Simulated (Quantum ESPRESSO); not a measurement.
# Does Fe₃Ge want to be a ferromagnet?

Fe₃Ge in the cubic space group Pm3̄m; a = 3.661 Å. The total spin moment was held at a series of values (the cell holds 4 atoms), computed with PBEsol in Quantum ESPRESSO (a plane-wave cutoff of 544 eV and 8 × 8 × 8 k-points). The second plot shows the slope dE/dM, which is the magnetic field needed to hold each moment (1 meV/μB is 17.3 T). Energies count from the state without a moment.

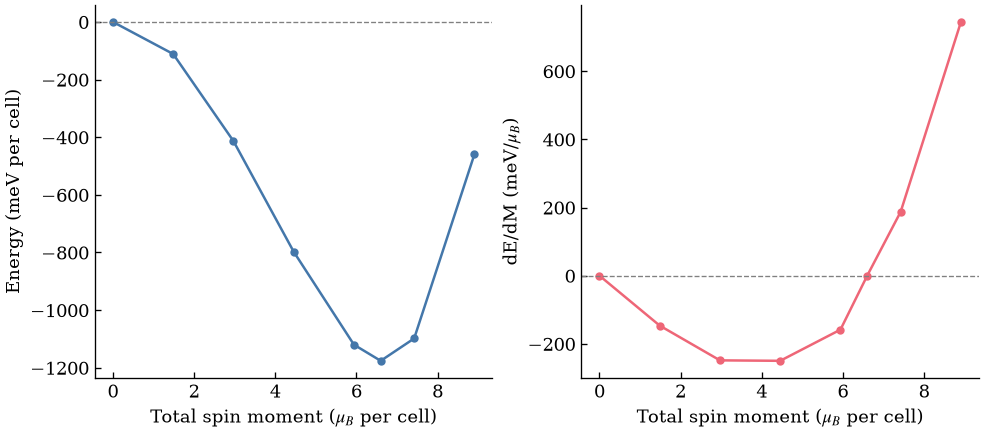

The curve falls from the start: without spin the crystal is unstable towards a moment, as by Stoner's criterion. A run with a free moment settles at 6.60 μB per cell, where the slope vanishes. The lowest point of the curve is 1180 meV below the state without spin. Holding 8.91 μB would take about 13000 T, far more than any laboratory magnet gives. Antiferromagnetic orders need runs of their own, so this doesn't tell whether one of them lies lower. The cell is a computed one from the Materials Project, not a measured one.

Wall times in the study that this comes from, which may hold more runs than are used here (Quantum ESPRESSO's pw.x, SCF, PBEsol, spin-polarised, Fe3Ge, 4 atoms, k-mesh 8×8×8, cutoff 544.2 eV): 8 runs, 38 to 49 s each, on 2 MPI ranks of Arm Neoverse V2, shared host.

[This study's Quantum ESPRESSO runs used version 7.5.]
